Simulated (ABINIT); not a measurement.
## BeTe (F-43m): a self-consistent loop beyond G0W0, cycle by cycle

How far does self-consistency move the gap of BeTe (F-43m)?

Main program and level: ABINIT 10.8.3; PBE and many-body steps on it, plane waves.

**The experiments to reproduce.**

- Gap 2.8 eV: absolute (indirect, Gamma to X) gap, second literature value; film (quoted from earlier experiment) (quoted in “The band structure of BeTe - a combined experimental and theoretical study”, 1997, arxiv:cond-mat/9712266).

- Gap 2.7 eV: absolute (indirect, Gamma to X) gap; bulk crystal (quoted from earlier experiment) (quoted in “The band structure of BeTe - a combined experimental and theoretical study”, 1997, arxiv:cond-mat/9712266).

Report form: the programs' logs are mostly left out.

### Step 1. Set-up

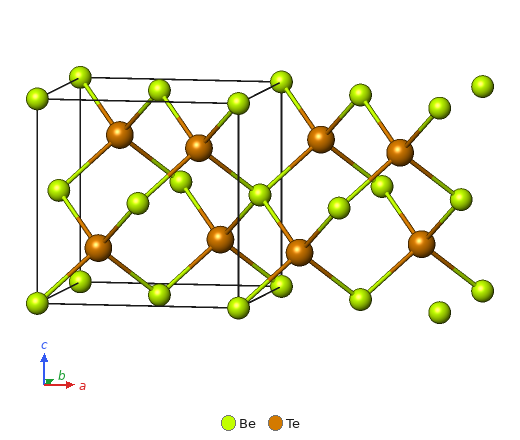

The starting structure, seen slightly off an axis (beryllium green, tellurium orange). 2×1×1 cells are drawn. This picture shows the conventional cell, with its axes. Bonds to atoms that aren't drawn are left out. Some periodic images of atoms are drawn too.

As a file:

```cif
data_structure
_symmetry_space_group_name_H-M 'P 1'
_symmetry_Int_Tables_number 1
_cell_length_a 4.0043
_cell_length_b 4.0043
_cell_length_c 4.0043
_cell_angle_alpha 60.000
_cell_angle_beta 60.000
_cell_angle_gamma 60.000
_cell_volume 45.40
loop_
_atom_site_label
_atom_site_type_symbol
_atom_site_fract_x
_atom_site_fract_y
_atom_site_fract_z
_atom_site_occupancy
Be1 Be 0.00000 0.00000 0.00000 1
Te2 Te 0.75000 0.75000 0.75000 1
```

The cell and positions are those that the Materials Project relaxed with its own functionals (PBE, PBE+U or r2SCAN), kept fixed. Spin-orbit coupling is left out unless a step names it.

### Step 2. Empty states on the mesh, 4×4×4 mesh, 140 bands

This step: ABINIT 10.8.3; DFT, PBE, plane waves, norm-conserving pseudopotentials.

The sums over transitions need many empty states on a uniform mesh; this step solves for them.

run.abi

```
acell 3*1.0 Angstrom
rprim 
  -0.000000000000 2.831458787600 2.831458787600
  2.831458787600 0.000000000000 2.831458787600
  2.831458787600 2.831458787600 0.000000000000
ntypat 2
znucl 4 52
natom 2
typat 1 2
xred 
  0.000000000000 0.000000000000 0.000000000000
  0.750000000000 0.750000000000 0.750000000000
pp_dirpath "pseudos"
pseudos "Be.upf, Te.upf"
ecut 49
ngkpt 4 4 4
nshiftk 1
shiftk 0 0 0
kptopt 1
chksymbreak 0
irdden 1
istwfk *1
nband 140
prtvol 0
optdriver 6
gwr_task "HDIAGO"
paral_kgb 0
occopt 1
indata_prefix "in"
outdata_prefix "out"
tmpdata_prefix "tmp"
```

Run with:

```
$ OMP_NUM_THREADS=1 mpirun -n 8 abinit run.abi > log
```

Elapsed: 3.7 min, on 8 MPI ranks of Arm Neoverse N1, shared host; peak memory 11 GiB.

Numbers from this step:

```yaml
gap: 2.027 eV
k_of_the_valence_top: 0, 0, 0
k_of_the_conduction_bottom: 0.5, 0.5, 0
least_direct_gap: 3.644 eV
k_points_computed: 8
lowest_point_of_the_top_converged_band_above_the_valence_top: 96.8185 eV
```

On this mesh the gap is 2.027 eV.

The density comes from a self-consistent run that is not shown.

### Step 3. Screening, 4×4×4 mesh, 132 bands, screening to 163.3 eV

The RPA dielectric matrix is built and inverted for each q.

This step: RPA screening on PBE, plane waves, norm-conserving pseudopotentials.

Changes to run.abi since step 2:

```diff
@@ -20,10 +20,11 @@
 chksymbreak 0
-irdden 1
 istwfk *1
-nband 140
-prtvol 0
-optdriver 6
-gwr_task "HDIAGO"
-paral_kgb 0
 occopt 1
+irdwfk 1
+optdriver 3
+nband 132
+ecuteps 6
+inclvkb 2
+awtr 1
+symchi 1
 indata_prefix "in"
```

The job ended after 83 s (8 MPI ranks; peak memory 1.9 GiB; 10 min of CPU time).

This step gave:

```
ε∞ with local fields, on this mesh, along the program's q direction : 8.995
the same without local fields                                       : 10.32
plasma frequency                                                    : 29.16 eV
plane waves in the screening matrix                                 : 181
```

Local fields lower ε∞ by 13 %. On a Γ-centred mesh this coarse the value itself is usually too large, while a short band sum pulls it down.

### Step 4. G0W0

The self-energy is evaluated for the states that the input lists, and the levels follow from it, in one-shot runs by the linearised quasiparticle equation.

This step: G0W0 on PBE, plane waves, norm-conserving pseudopotentials.

Changes to run.abi since step 3:

```diff
@@ -23,8 +23,17 @@
 irdwfk 1
-optdriver 3
+optdriver 4
 nband 132
+gwcalctyp 0
+ecutsigx 49
+symsigma 1
+nkptgw 2
+kptgw 
+  0.0000000000 0.0000000000 0.0000000000
+  0.5000000000 0.5000000000 0.0000000000
+bdgw 
+  12 17
+  13 16
 ecuteps 6
-inclvkb 2
-awtr 1
-symchi 1
+irdscr 1
+ppmodel 1
 indata_prefix "in"
```

It took 12 s on 8 MPI ranks; peak memory 1.5 GiB; 88 s of CPU time.

This step gave:

```
G0W0 gap on the points computed              : 2.806 eV
starting gap on the mesh                     : 2.027 eV
k of the valence top                         : 0, 0, 0
k of the conduction bottom                   : 0.5, 0.5, 0
Z at the valence top                         : 0.804
Z at the conduction bottom                   : 0.817
least direct G0W0 gap on the computed points : 4.677 eV
```

The gap on the mesh goes from 2.03 eV to 2.81 eV, a correction of +0.78 eV.

### Step 5. evGW0, cycle 1

This step: evGW0 on PBE, plane waves, norm-conserving pseudopotentials.

Changes to run.abi since step 4:

```diff
@@ -25,12 +25,24 @@
 nband 132
-gwcalctyp 0
+gwcalctyp 10
 ecutsigx 49
 symsigma 1
-nkptgw 2
+nkptgw 8
 kptgw 
   0.0000000000 0.0000000000 0.0000000000
+  0.2500000000 0.0000000000 0.0000000000
+  0.5000000000 0.0000000000 0.0000000000
+  0.2500000000 0.2500000000 0.0000000000
+  0.5000000000 0.2500000000 0.0000000000
+  -0.2500000000 0.2500000000 0.0000000000
   0.5000000000 0.5000000000 0.0000000000
+  -0.2500000000 0.5000000000 0.2500000000
 bdgw 
-  12 17
-  13 16
+  12 18
+  12 18
+  12 18
+  12 18
+  12 18
+  12 18
+  12 18
+  12 18
 ecuteps 6
```

Run time: 90 s. Hardware: 8 MPI ranks; peak memory 2.2 GiB.

This step gave:

```yaml
quasiparticle_gap_on_the_mesh: 2.995 eV
gap_of_the_density_functional_on_the_mesh: 2.027 eV
k_of_the_valence_top: 0, 0, 0
k_of_the_conduction_bottom: 0.5, 0.5, 0
z_at_the_valence_top: 0.804
z_at_the_conduction_bottom: 0.817
least_direct_quasiparticle_gap_on_the_computed_points: 4.929 eV
```

Against G0W0 in ABINIT (4×4×4 mesh, 132 bands, screening to 163.3 eV, Godby-Needs plasmon pole), the gap moves by +0.189 eV. This first cycle still uses the starting levels; it takes the full correction, at all points of the mesh, and its linearised value is 2.806 eV.

### Step 6. evGW0, cycle 2

The corrected levels of the last cycle go back in.

Changes to run.abi since step 5:

```diff
@@ -50,2 +50,3 @@
 ppmodel 1
+irdqps 1
 indata_prefix "in"
```

The job ended after 95 s (8 MPI ranks; peak memory 2.2 GiB; 11 min of CPU time).

Numbers from this step:

```
quasiparticle gap on the mesh                         : 2.909 eV
gap of the density functional on the mesh             : 2.027 eV
k of the valence top                                  : 0, 0, 0
k of the conduction bottom                            : 0.5, 0.5, 0
least direct quasiparticle gap on the computed points : 4.794 eV
```

Against the cycle before, the gap moves by −0.086 eV.

### Step 7. evGW0, cycle 3

run.abi is that of step 6.

It took 96 s on 8 MPI ranks; peak memory 2.2 GiB; 12 min of CPU time.

Numbers from this step:

```
quasiparticle gap on the mesh                         : 2.915 eV
gap of the density functional on the mesh             : 2.027 eV
k of the valence top                                  : 0, 0, 0
k of the conduction bottom                            : 0.5, 0.5, 0
least direct quasiparticle gap on the computed points : 4.807 eV
```

Against the cycle before, the gap moves by +0.006 eV.

### Step 8. Screening, 4×4×4 mesh, 132 bands, screening to 163.3 eV

This step: RPA screening on PBE, plane waves, norm-conserving pseudopotentials.

run.abi

```
acell 3*1.0 Angstrom
rprim 
  -0.000000000000 2.831458787600 2.831458787600
  2.831458787600 0.000000000000 2.831458787600
  2.831458787600 2.831458787600 0.000000000000
ntypat 2
znucl 4 52
natom 2
typat 1 2
xred 
  0.000000000000 0.000000000000 0.000000000000
  0.750000000000 0.750000000000 0.750000000000
pp_dirpath "pseudos"
pseudos "Be.upf, Te.upf"
ecut 49
ngkpt 4 4 4
nshiftk 1
shiftk 0 0 0
kptopt 1
chksymbreak 0
istwfk *1
occopt 1
irdwfk 1
optdriver 3
nband 132
ecuteps 6
inclvkb 2
awtr 1
symchi 1
gwcalctyp 10
mbpt_sciss 1.165 eV
nqptdm 1
qptdm 
  0 0 0
indata_prefix "in"
outdata_prefix "out"
tmpdata_prefix "tmp"
```

Run time: 15 s. Hardware: 8 MPI ranks; peak memory 1.7 GiB.

This step gave:

```
ε∞ with local fields, on this mesh, along the program's q direction : 7.545
the same without local fields                                       : 8.522
plasma frequency                                                    : 29.16 eV
plane waves in the screening matrix                                 : 181
```

This screening uses the functional's bands under a rigid shift, the mean opening of the cycle before.

### Step 9. Screening, 4×4×4 mesh, 132 bands, screening to 163.3 eV

This step: RPA screening on PBE from quasiparticle energies, plane waves, norm-conserving pseudopotentials.

Changes to run.abi since step 8:

```diff
@@ -29,7 +29,13 @@
 symchi 1
+irdqps 1
 gwcalctyp 10
-mbpt_sciss 1.165 eV
-nqptdm 1
+nqptdm 7
 qptdm 
-  0 0 0
+  0.2500000000 0.0000000000 0.0000000000
+  0.5000000000 0.0000000000 0.0000000000
+  0.2500000000 0.2500000000 0.0000000000
+  0.5000000000 0.2500000000 0.0000000000
+  -0.2500000000 0.2500000000 0.0000000000
+  0.5000000000 0.5000000000 0.0000000000
+  -0.2500000000 0.5000000000 0.2500000000
 indata_prefix "in"
```

mrgscr.stdin

```
2
merged
q0_SCR
out_SCR
1
```

Run with:

```
$ OMP_NUM_THREADS=1 mpirun -n 8 abinit run.abi > log; mrgscr < mrgscr.stdin
```

Run time: 85 s. Hardware: 8 MPI ranks; peak memory 1.7 GiB; 10 min of CPU time.

This step gave:

```
plasma frequency                    : 29.16 eV
plane waves in the screening matrix : 181
```

This screening reads the quasiparticle levels of the cycle before.

### Step 10. evGW, cycle 1

This step: evGW on PBE, plane waves, norm-conserving pseudopotentials.

Changes to run.abi since step 9:

```diff
@@ -23,12 +23,10 @@
 irdwfk 1
-optdriver 3
+optdriver 4
 nband 132
-ecuteps 6
-inclvkb 2
-awtr 1
-symchi 1
-irdqps 1
 gwcalctyp 10
-nqptdm 7
-qptdm 
+ecutsigx 49
+symsigma 1
+nkptgw 8
+kptgw 
+  0.0000000000 0.0000000000 0.0000000000
   0.2500000000 0.0000000000 0.0000000000
@@ -40,2 +38,15 @@
   -0.2500000000 0.5000000000 0.2500000000
+bdgw 
+  12 18
+  12 18
+  12 18
+  12 18
+  12 18
+  12 18
+  12 18
+  12 18
+ecuteps 6
+irdscr 1
+ppmodel 1
+irdqps 1
 indata_prefix "in"
```

Run with:

```
$ OMP_NUM_THREADS=1 mpirun -n 8 abinit run.abi > log
```

Wall time 1.8 min (8 MPI ranks); peak memory 2.2 GiB.

This step gave:

```yaml
quasiparticle_gap_on_the_mesh: 3.086 eV
gap_of_the_density_functional_on_the_mesh: 2.027 eV
k_of_the_valence_top: 0, 0, 0
k_of_the_conduction_bottom: 0.5, 0.5, 0
least_direct_quasiparticle_gap_on_the_computed_points: 4.995 eV
```

Against G0W0 in ABINIT (4×4×4 mesh, 132 bands, screening to 163.3 eV, Godby-Needs plasmon pole), the gap moves by +0.280 eV.

### Step 11. Screening, 4×4×4 mesh, 132 bands, screening to 163.3 eV

This step: RPA screening on PBE, plane waves, norm-conserving pseudopotentials.

run.abi

```
acell 3*1.0 Angstrom
rprim 
  -0.000000000000 2.831458787600 2.831458787600
  2.831458787600 0.000000000000 2.831458787600
  2.831458787600 2.831458787600 0.000000000000
ntypat 2
znucl 4 52
natom 2
typat 1 2
xred 
  0.000000000000 0.000000000000 0.000000000000
  0.750000000000 0.750000000000 0.750000000000
pp_dirpath "pseudos"
pseudos "Be.upf, Te.upf"
ecut 49
ngkpt 4 4 4
nshiftk 1
shiftk 0 0 0
kptopt 1
chksymbreak 0
istwfk *1
occopt 1
irdwfk 1
optdriver 3
nband 132
ecuteps 6
inclvkb 2
awtr 1
symchi 1
gwcalctyp 10
mbpt_sciss 1.362 eV
nqptdm 1
qptdm 
  0 0 0
indata_prefix "in"
outdata_prefix "out"
tmpdata_prefix "tmp"
```

Wall time 15 s (8 MPI ranks); peak memory 1.6 GiB; 1.8 min of CPU time.

Numbers from this step:

```yaml
eps_infinity_with_local_fields_on_this_mesh_along_the_program_s_q_direction: 7.353
the_same_without_local_fields: 8.287
plasma_frequency: 29.16 eV
plane_waves_in_the_screening_matrix: 181
```

This screening uses the functional's bands under a rigid shift, the mean opening of the cycle before.

### Step 12. Screening, 4×4×4 mesh, 132 bands, screening to 163.3 eV

This step: RPA screening on PBE from quasiparticle energies, plane waves, norm-conserving pseudopotentials.

Changes to run.abi since step 11:

```diff
@@ -29,7 +29,13 @@
 symchi 1
+irdqps 1
 gwcalctyp 10
-mbpt_sciss 1.362 eV
-nqptdm 1
+nqptdm 7
 qptdm 
-  0 0 0
+  0.2500000000 0.0000000000 0.0000000000
+  0.5000000000 0.0000000000 0.0000000000
+  0.2500000000 0.2500000000 0.0000000000
+  0.5000000000 0.2500000000 0.0000000000
+  -0.2500000000 0.2500000000 0.0000000000
+  0.5000000000 0.5000000000 0.0000000000
+  -0.2500000000 0.5000000000 0.2500000000
 indata_prefix "in"
```

mrgscr.stdin is that of step 9.

Run with:

```
$ OMP_NUM_THREADS=1 mpirun -n 8 abinit run.abi > log; mrgscr < mrgscr.stdin
```

Wall time 84 s (8 MPI ranks); peak memory 1.7 GiB; 10 min of CPU time.

This step gave:

* plasma frequency: 29.16 eV
* plane waves in the screening matrix: 181

This screening reads the quasiparticle levels of the cycle before.

### Step 13. evGW, cycle 2

This step: evGW on PBE, plane waves, norm-conserving pseudopotentials.

Changes to run.abi since step 12:

```diff
@@ -23,12 +23,10 @@
 irdwfk 1
-optdriver 3
+optdriver 4
 nband 132
-ecuteps 6
-inclvkb 2
-awtr 1
-symchi 1
-irdqps 1
 gwcalctyp 10
-nqptdm 7
-qptdm 
+ecutsigx 49
+symsigma 1
+nkptgw 8
+kptgw 
+  0.0000000000 0.0000000000 0.0000000000
   0.2500000000 0.0000000000 0.0000000000
@@ -40,2 +38,15 @@
   -0.2500000000 0.5000000000 0.2500000000
+bdgw 
+  12 18
+  12 18
+  12 18
+  12 18
+  12 18
+  12 18
+  12 18
+  12 18
+ecuteps 6
+irdscr 1
+ppmodel 1
+irdqps 1
 indata_prefix "in"
```

Run with:

```
$ OMP_NUM_THREADS=1 mpirun -n 8 abinit run.abi > log
```

It took 96 s on 8 MPI ranks; peak memory 2.2 GiB; 12 min of CPU time.

This step gave:

```
quasiparticle gap on the mesh                         : 3.092 eV
gap of the density functional on the mesh             : 2.027 eV
k of the valence top                                  : 0, 0, 0
k of the conduction bottom                            : 0.5, 0.5, 0
least direct quasiparticle gap on the computed points : 5.001 eV
```

Against the cycle before, the gap moves by +0.006 eV.

### Step 14. Side by side

Times are wall times on 8 MPI ranks of Arm Neoverse N1, shared host. The host was busy with other work, so they are no guide to cost. A run's time includes the screening step that it read.

```tsv
run	mesh	bands	screening cutoff (eV)	DFT gap (eV)	gap on the mesh (eV)	direct (eV)	ε∞ used	time
G0W0	4×4×4	132	163.3	2.027	2.806	4.677	8.99	95 s
evGW0, cycle 1	4×4×4	132	163.3	2.027	2.995	4.929	8.99	2.9 min
evGW0, cycle 2	4×4×4	132	163.3	2.027	2.909	4.794	8.99	3 min
evGW0, cycle 3	4×4×4	132	163.3	2.027	2.915	4.807	8.99	3 min
evGW, cycle 1	4×4×4	132	163.3	2.027	3.086	4.995	7.54	3.4 min
evGW, cycle 2	4×4×4	132	163.3	2.027	3.092	5.001	7.35	3.3 min
```

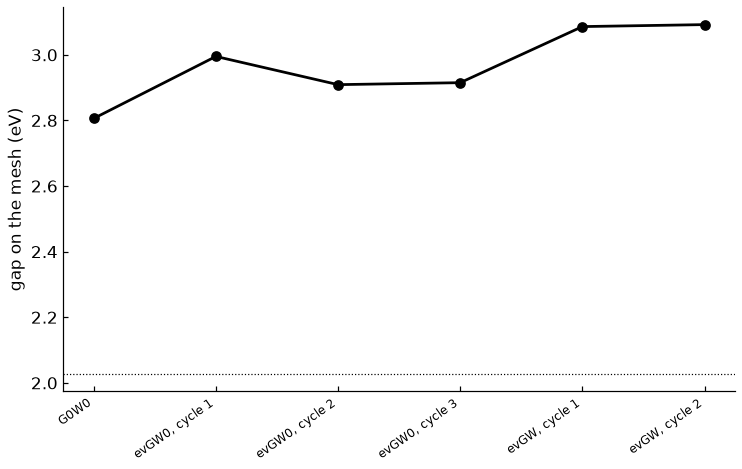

The gap through the cycles; the dotted line is the starting gap.

### Step 15. Summary of results

```
G0W0           : 2.806 eV
evGW0, cycle 1 : 2.995 eV
evGW0, cycle 2 : 2.909 eV
evGW0, cycle 3 : 2.915 eV
evGW, cycle 1  : 3.086 eV
evGW, cycle 2  : 3.092 eV
known limits   : not at the basis limit; no spin-orbit coupling; coarse k mesh
```

In words: Only the bands that the input lists are updated; the others, empty or deep, keep the functional's energies or take a rigid shift. The evGW loop starts from the last levels of evGW0, so its cycles and time come on top of those. evGW0 ends at 2.92 eV, +0.11 eV from G0W0, after 3 cycles that took 4.7 min beside the first screening; the last moved the gap by 0.006 eV. evGW ends at 3.09 eV, +0.29 eV from G0W0, after 2 cycles that took 6.7 min beside the first screening; the last moved the gap by 0.006 eV. The first cycle of evGW0 takes the full correction, without the factor Z, so it overshoots the one-shot value. Against experiment, by evGW, cycle 2: the gap of 3.09 eV lies +0.29 eV from the measured 2.8 eV (indirect, quoted 1997); the gap of 3.09 eV lies +0.39 eV from the measured 2.7 eV (indirect, quoted 1997). These are gaps on the mesh, at modest bands and cutoff. The calculation has static nuclei and no excitons; a measured gap holds zero-point and thermal motion, which mostly lowers it. With atoms this heavy the missing spin-orbit coupling can matter too. Bands and cutoff are finite, so the gap is not at the basis limit. The miss can reach some tenths of an eV and take either sign; the mesh is an error of its own. The 4×4×4 mesh is coarse for this cell, which bears on the long-range parts of exchange and screening. In the updated screening the q = 0 part is built from Kohn-Sham bands under a rigid shift, the other q from the quasiparticle levels.

[Paths, hosts, dates, memory and timing lines, banners, echoed tables and standing remarks are left out of the program output.]

[Logs are printed without paths, hosts, clocks, repeated set-up lines and the standing remarks that a program may print on its own settings, such as how far it seeks lower states.]

[Runs of the session that timed out or met a known fault of the program may be left out.]

[Hosts, paths, dates, database ids (printed as entryN), source tags and the programs' standing remarks are cut or masked in the printed files.]

[G0W0 gaps are taken among the corrected bands and points alone; a level outside them can change the order at an edge.]

[Where the unnamed code stands beside ABINIT at settings called matched, ABINIT's density can come from a denser mesh and the files from another edition; pairs whose starting gaps differed by over 0.03 eV were left out, so agreement reads better than it is.]
